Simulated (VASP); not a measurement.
# Bands of AlN along high-symmetry lines, by element

AlN (space group P6₃mc, No. 186), with a = 3.111 Å and c = 4.978 Å. Calculated in VASP with the PBE functional (a plane-wave cutoff of 460 eV and 8 × 8 × 4 k-points). The size of the dots shows how much of each state lies on each element, as shares of the weight projected on atoms.

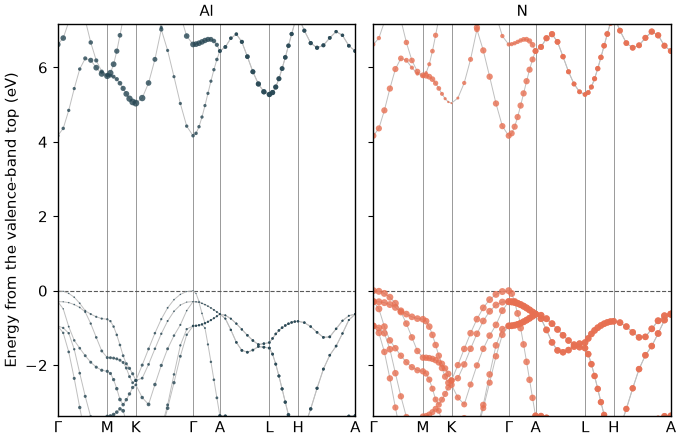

At the valence-band top, at Γ, 97 % of the weight lies on N and 3 % on Al. At the conduction-band bottom, at Γ, 75 % of the weight lies on N and 25 % on Al. Both band edges lie at Γ on this path. The smallest gap on the path, 4.16 eV, is a vertical one to within 0.01 eV. PBE as a rule gives too small a gap, so the measured one is probably larger.

Measured cost: 27 s on 4 MPI ranks of AMD EPYC 7R43 (Zen 3), shared host (VASP, SCF and bands, PBE, AlN, 4 atoms, k-mesh 8×8×4, cutoff 460 eV).
